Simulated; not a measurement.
# Thermal expansion of Rh

Rhodium (Rh), cubic, space group Fm3̄m (No. 225); a = 3.753 Å. Computed with LDA phonons from the program in the quasi-harmonic approximation.

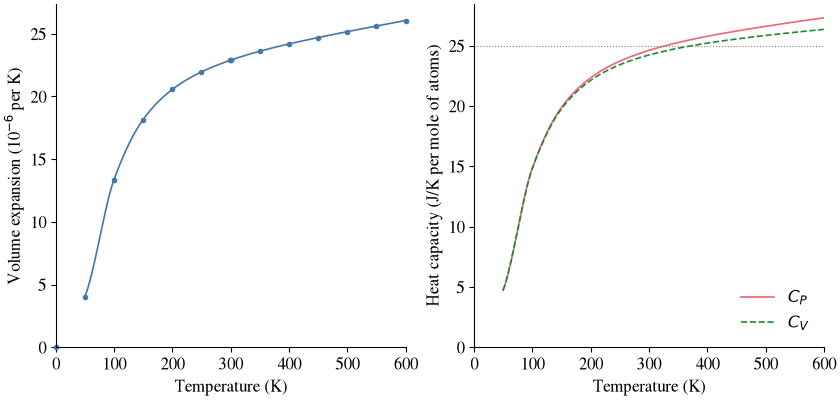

At 300 K the volume grows by 22.9 × 10⁻⁶ per kelvin, which is 7.6 × 10⁻⁶ for a length. At 600 K the heat capacity at constant pressure exceeds that at constant volume by 1.0 J/K per mole of atoms. The quasi-harmonic approximation behind this lets the phonons depend on the volume and on nothing else, which fails near melting.

The run (DFPT phonons and thermal expansion, LDA, Rh, 1 atom, k-mesh 20×20×20, cutoff 487.2 eV, q-mesh 4×4×4) took 16 min on 4 threads of Arm Neoverse V1, shared host.
